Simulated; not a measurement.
## Single-point calculation, with input and output: BSiHClF$_{3}$

- system: BSiHClF$_{3}$
- method: RKS BLYP-d3bjatm/def2-SVPD

Some settings of this run were made unusual or wrong on purpose. The geometry was changed on purpose from one at this level: PBE0-D4/def2-TZVP.

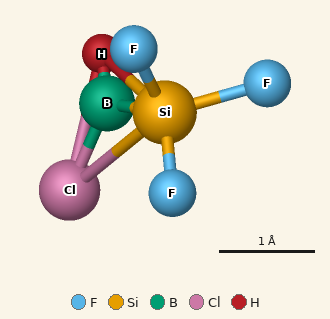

**Figure 1.** The input geometry (ball-and-stick view, seen at a tilt).

**Input file**
```yaml
crystal:
  periodic: [false, false, false]
  atoms:
    - {symbol: F, position_ang: [0.075437, -0.766622, 0.985055]}
    - {symbol: Si, position_ang: [0.000892, -0.451710, 0.048992]}
    - {symbol: F, position_ang: [-0.845789, -1.109992, -0.281343]}
    - {symbol: F, position_ang: [0.779963, -1.008968, -0.421728]}
    - {symbol: B, position_ang: [0.007341, 0.650414, -0.235375]}
    - {symbol: Cl, position_ang: [-0.029710, 1.374075, 0.570516]}
    - {symbol: H, position_ang: [-0.040883, 0.856767, -0.814835]}
basis:
  gaussian: {orbitals: def2-SVPD}
hamiltonian: {xc: {name: BLYP}, dispersion: d3bjatm}
```

Run as:
```bash
dft run in.yaml --threads 4 --pin off --events-out ev --progress --plain --max-ram 10444MiB
```

**The program's output**
```
Functional definition: BLYP
  name "BLYP"
  cite "Becke, Phys. Rev. A 38, 3098 (1988) doi:10.1103/PhysRevA.38.3098"
  cite "Lee, Yang & Parr, Phys. Rev. B 37, 785 (1988) doi:10.1103/PhysRevB.37.785"
  parameter beta = 0.0042
  parameter a = 0.04918
  parameter b = 0.132
  parameter c = 0.2533
  parameter d = 0.349
  exchange = b88_x(beta = beta)
  correlation = lyp_c(a = a, b = b, c = c, d = d)
1282 factors; their error is unknown
mean field evaluation 1: about -29076.0826 eV, gradient 1.5e2 eV
mean field evaluation 2: about -28647.6413 eV, gradient 4.5e2 eV
mean field evaluation 4: about -29114.7735 eV, gradient 4.0e1 eV
mean field evaluation 8: about -29117.5161 eV, gradient 2.6e-1 eV
mean field evaluation 16: about -29117.4564 eV, gradient 3.1e-4 eV
mean field -29117.45639484 eV, -1070.0467859895 hartree, gradient 5.2e-5 eV, S^2 0.000000; 0 other end points of the search recorded, 0 dependent functions left out
reference -29117.45670609 eV, -1070.0467974277 hartree; 32, 32 occupied and 116, 116 virtual orbitals, 1282 factors
Total energy: -29117.87221332 eV, -1070.0620670367 hartree
```

**Outcome**

```json
{"quantity": "outcome", "value": "converged"}
{"quantity": "total energy", "value": "−29117.8722 eV"}
{"quantity": "mean-field energy", "value": "−29117.4567 eV"}
{"quantity": "dispersion energy", "value": "−0.4155 eV"}
{"quantity": "SCF solution under orbital rotations", "value": "stable"}
{"quantity": "hardware", "value": "4 threads of Arm Neoverse N1, 23 GiB of memory available, shared host"}
{"quantity": "wall time", "value": "3.1 s (CPU time 11 s)"}
{"quantity": "peak memory", "value": "0.42 GiB"}
```

The input was spoiled on purpose: squeeze. The program still converged; that alone doesn't make its numbers results for the intended system.
